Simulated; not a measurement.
# The crystal structure of Li₃Pb

Li₃Pb in the cubic space group Fm3̄m, with a = 6.489 Å. This is the relaxed structure, by LDA.

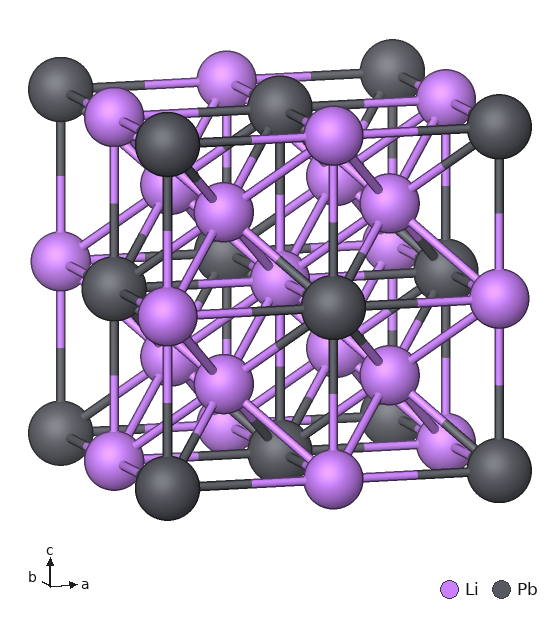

An atom on a face belongs half to this cell, one on an edge a quarter and one at a corner an eighth, since the neighbouring cells share it. That gives:

| element | place | drawn | share of each | atoms |
| --- | --- | --- | --- | --- |
| Li | on an edge | 12 | 1/4 | 3 |
| Li | inside | 9 | 1 | 9 |
| Pb | at a corner | 8 | 1/8 | 1 |
| Pb | on a face | 6 | 1/2 | 3 |

So the cell holds 12 Li and 4 Pb, which is four formula units of Li₃Pb.

Its volume is 273.23 Å³ and the atoms in it weigh 912.08 u, so the density is 912.08 × 1.6605 / 273.23 = 5.54 g/cm³.

Whether Li₃Pb takes this structure at room conditions isn't tested here.

The run (cell relaxation, LDA, Li3Pb, 4 atoms, k-mesh 12×12×12, cutoff 420 eV) took 17 s on 1 thread of AMD EPYC 9R45 (Zen 5), shared host.
